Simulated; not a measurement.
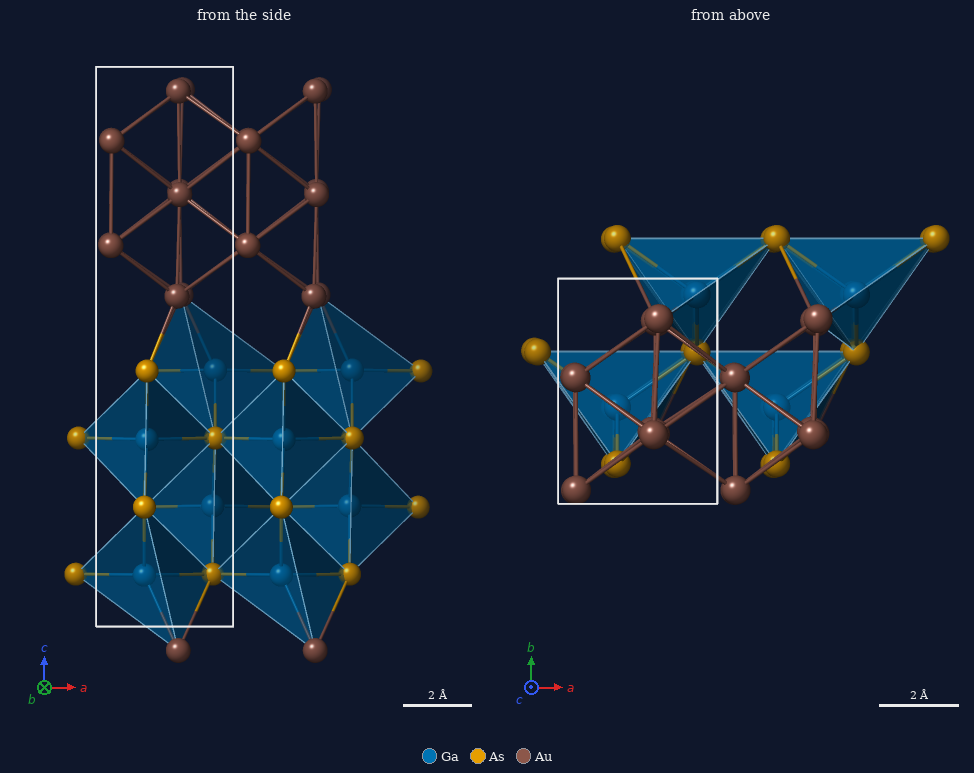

A polyhedral picture of a periodic stack of two materials, seen from the side and from above; the box is the simulation cell in a reduced setting, and 2×1 cells are drawn in the plane (a layer on the cell's face shows at both ends).

Q: Which materials form the stack, and in what orientation?

A: GaAs (1 1 0) (F-43m, 8 atoms) and Au (1 1 0) (Fm-3m, 10 atoms).

Q: Give the in-plane cell and the period of the stack.

A: The in-plane vectors are 4.06 and 5.75 Å long, those of GaAs, to which Au is strained; the stack repeats after 16.6 Å.

The atoms and the stacking vector were relaxed with DFT PBE, scalar-relativistic, plane waves, PAW, the in-plane cell held. The two parents, named as they started, are listed structures, not always the stable forms, and thin layers can change their stacking on relaxation.

The PBE cell relaxation behind this (18 atoms in its input) took 14 min of wall time on 4 threads of AMD EPYC 9R45 (Zen 5), with a peak memory of 3.5 GiB. The host was shared, so the time is rough. The program was a development build.
